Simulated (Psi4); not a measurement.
# IBr (iodine monobromide): M06-L/def2-TZVP (core potential)

Aim: the vertical singlet–triplet gap of IBr (iodine monobromide) at M06-L/def2-TZVP (core potential), from 2 runs. 

Program for the calculation: Psi4 1.11.

29 further runs of the same task are left out: 28 that didn't finish, 1 set aside as unsound or not needed.

**What was measured.**

From NIST CCCBDB, for the gas: dipole moment 0.74 D.

How close the calculation comes is told below.

### 1 Starting point

The species is IBr (2 atoms), meant as a singlet with charge 0. SMILES: `BrI`. The shape is that of a PBE0-D4/def2-TZVP optimisation.

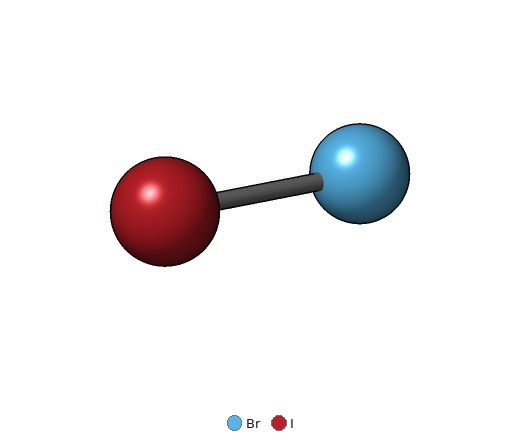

Viewed from a chosen angle; bromine blue, iodine red.

### 2 Energy and gradient at M06-L/def2-TZVP (core potential)

Contents of input.dat:

```
memory 2200 mb

molecule {
  0 1
  Br     0.000000     0.000000    -0.002890
  I      0.000000     0.000000     2.460860
  symmetry c1
  no_reorient
  no_com
}

set {
  basis def2-TZVP
  puream true
  e_convergence 1e-09
  d_convergence 1e-08
  scf_type pk
  dft_radial_points 99
  dft_spherical_points 590
}

result, w = gradient("m06-l", return_wfn=True)
```

Run with:

```console
$ psi4 -n 1 input.dat output.dat
```

output.dat:

```text
[...]
    !!!  WARNING: ECP capability is in beta. Please check occupations closely.  !!!
[...]
  Running in c1 symmetry.
[...]
  Nuclear repulsion =  187.937111856418085
[...]
  Multiplicity = 1
[...]
  Nalpha       = 30
  Nbeta        = 30
[...]
    Number of basis functions: 98
[...]
   @RKS iter   1: -2871.45658385789329   -3.18446e+00   1.71055e-02 DIIS/ADIIS
[...]
   @RKS iter  12: -2871.94669251676851   -3.18323e-12   2.21933e-09 DIIS
[...]
    Orbital Energies [Eh]
    ---------------------
    Doubly Occupied:
       1A   -482.138561     2A    -62.395716     3A    -56.103271
       4A    -56.098067     5A    -56.098067     6A     -8.718968
       7A     -6.791001     8A     -6.495859     9A     -6.478501
      10A     -6.478501    11A     -4.833641    12A     -4.813399
      13A     -4.813399    14A     -2.565281    15A     -2.561312
      16A     -2.561312    17A     -2.548536    18A     -2.548533
      19A     -1.904119    20A     -1.899341    21A     -1.899341
      22A     -1.883490    23A     -1.883488    24A     -0.766544
      25A     -0.641004    26A     -0.375931    27A     -0.312458
      28A     -0.312458    29A     -0.237403    30A     -0.237403
[...]
  @RKS Final Energy: -2871.94669251676851
   => Energetics <=
    Nuclear Repulsion Energy =            187.9371118564180847
    One-Electron Energy =               -4475.0271716698907767
    Two-Electron Energy =                1528.8281676233218604
    DFT Exchange-Correlation Energy =    -113.6848003266170792
    Empirical Dispersion Energy =           0.0000000000000000
    VV10 Nonlocal Energy =                  0.0000000000000000
    Total Energy =                      -2871.9466925167685076
[...]
 Multipole Moments:
 ------------------------------------------------------------------------------------
     Multipole            Electronic (a.u.)      Nuclear  (a.u.)        Total (a.u.)
 ------------------------------------------------------------------------------------
 L = 1.  Multiply by 2.5417464519 to convert [e a0] to [Debye]
 Dipole X            :         -0.0000000            0.0000000           -0.0000000
 Dipole Y            :          0.0000000            0.0000000            0.0000000
 Dipole Z            :       -115.7887506          116.0676400            0.2788895
 Magnitude           :                                                    0.2788895
[...]
  -Total Gradient:
     Atom            X                  Y                   Z
    ------   -----------------  -----------------  -----------------
       1        0.000000000001    -0.000000000172     0.006195725264
       2       -0.000000000002     0.000000000168    -0.005977166727
[...]
```

Wall time 28 s (1 thread of Intel Xeon Platinum 8259CL at 2.50GHz (Skylake/Cascade Lake), shared host); peak memory 1 GiB.

### 3 The triplet at the same level

Contents of input.inp:

```
memory 2.2 GB

molecule geom {
  0 3
  Br     0.00000000     0.00000000    -0.00546131
  I      0.00000000     0.00000000     4.65035143
  units bohr
  symmetry c1
}

set basis def2-TZVP
set reference uks
set puream true
set e_convergence 1e-09
set d_convergence 1e-08
set scf_type pk
set dft_radial_points 99
set dft_spherical_points 590
set maxiter 100

result, w = gradient('m06-l', return_wfn=True)
oeprop(w, 'DIPOLE', 'LOWDIN_CHARGES', 'WIBERG_LOWDIN_INDICES', title='M06-L')
```

Run with:

```console
$ psi4 -i input.inp -o input.out -n 1
```

input.out:

```text
[...]
    !!!  WARNING: ECP capability is in beta. Please check occupations closely.  !!!
[...]
  Running in c1 symmetry.
[...]
  Nuclear repulsion =  187.937111920871672
[...]
  Multiplicity = 3
[...]
  Nalpha       = 31
  Nbeta        = 29
[...]
    Number of basis functions: 98
[...]
   @UKS iter   1: -2871.31250860107275   -3.04075e+00   1.72263e-02 ADIIS/DIIS
[...]
   @UKS iter  53: -2871.87408786241895   -4.86580e-11   3.90847e-09 DIIS
[...]
   @S^2 Observed:                2.007319748E+00
[...]
    Orbital Energies [Eh]
    ---------------------
    Alpha Occupied:
       1A   -482.129387     2A    -62.386982     3A    -56.092912
       4A    -56.092811     5A    -56.089405     6A     -8.711128
       7A     -6.790791     8A     -6.480005     9A     -6.479942
      10A     -6.470479    11A     -4.824727    12A     -4.823279
      13A     -4.812520    14A     -2.554973    15A     -2.554857
      16A     -2.547756    17A     -2.547697    18A     -2.545333
      19A     -1.901785    20A     -1.901557    21A     -1.892645
      22A     -1.891719    23A     -1.888701    24A     -0.779105
      25A     -0.661811    26A     -0.381994    27A     -0.341144
      28A     -0.317165    29A     -0.272361    30A     -0.245216
      31A     -0.168215
[...]
  @UKS Final Energy: -2871.87408786241895
   => Energetics <=
    Nuclear Repulsion Energy =            187.9371119208716721
    One-Electron Energy =               -4475.2246939915594339
    Two-Electron Energy =                1529.1167945086378950
    DFT Exchange-Correlation Energy =    -113.7033003003695057
    Empirical Dispersion Energy =           0.0000000000000000
    VV10 Nonlocal Energy =                  0.0000000000000000
    Total Energy =                      -2871.8740878624189463
[...]
  -Total Gradient:
     Atom            X                  Y                   Z
    ------   -----------------  -----------------  -----------------
       1        0.000000000015    -0.000000000000     0.081785241415
       2       -0.000000000017     0.000000000001    -0.081750329766
[...]
 Multipole Moments:
 ------------------------------------------------------------------------------------
     Multipole            Electronic (a.u.)      Nuclear  (a.u.)        Total (a.u.)
 ------------------------------------------------------------------------------------
 L = 1.  Multiply by 2.5417464519 to convert [e a0] to [Debye]
 Dipole X            :         -0.0000000            0.0000000           -0.0000000
 Dipole Y            :          0.0000000            0.0000000            0.0000000
 Dipole Z            :         56.0783663          -55.8431594            0.2352069
 Magnitude           :                                                    0.2352069
[...]
```

Wall time 70 s (1 thread of Intel Xeon Platinum 8259CL at 2.50GHz (Skylake/Cascade Lake), shared host); peak memory 1 GiB.

### 4 Results

Level: M06-L/def2-TZVP (core potential).

| quantity | value |
| --- | --- |
| singlet: total energy | -2871.94669 Eh |
| singlet: dipole moment | 0.71 D |
| singlet: HOMO energy | -6.46 eV |
| singlet: LUMO energy | -3.88 eV |
| singlet: HOMO–LUMO gap | 2.58 eV |
| singlet: largest force on an atom | 0.319 eV/Å |
| triplet: total energy | -2871.87409 Eh |
| triplet: dipole moment | 0.60 D |
| triplet: HOMO energy (highest over α and β) | -4.58 eV |
| triplet: ⟨S²⟩ | 2.007 |
| triplet: largest force on an atom | 4.206 eV/Å |
| vertical energy of the triplet above the singlet | 1.976 eV |

What this shows: At this shape the triplet lies 1.98 eV (191 kJ/mol) above the singlet. The largest force (singlet) is 0.32 eV/Å: the shape isn't a stationary point for this species at this level. At M06-L/def2-TZVP: The measured dipole moment is 0.74 D (NIST CCCBDB); the computed value is 0.03 D (4 %) too low.
